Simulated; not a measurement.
# The crystal structure of MnBr₂

MnBr₂ (space group P3̄m1, No. 164), with a = 3.800 Å and c = 6.529 Å. The picture shows the structure after relaxing cell and atoms with PBEsol.

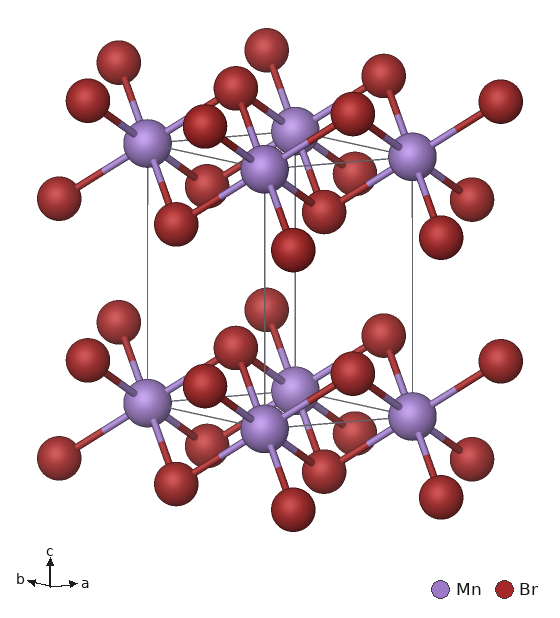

The frame is the conventional cell. Atoms beyond the cell are drawn where they complete the neighbours of those inside.

Around each Mn lie six Br, at the corners of an octahedron, 2.66 Å away. The MnBr₆ octahedra share edges with one another. Each Br is bound to three Mn. The bonds drawn link the atoms into layers; none run from one layer to the next.

With 1 formula unit in a cell of 81.6 Å³ the density is 4.37 g/cm³. Whether MnBr₂ takes this structure at room conditions isn't tested here.

The run (cell relaxation, PBEsol, spin-polarised, MnBr2, 3 atoms, k-mesh 8×8×4, cutoff 420 eV) took 54 s on 1 thread of Arm Neoverse V1, shared host.
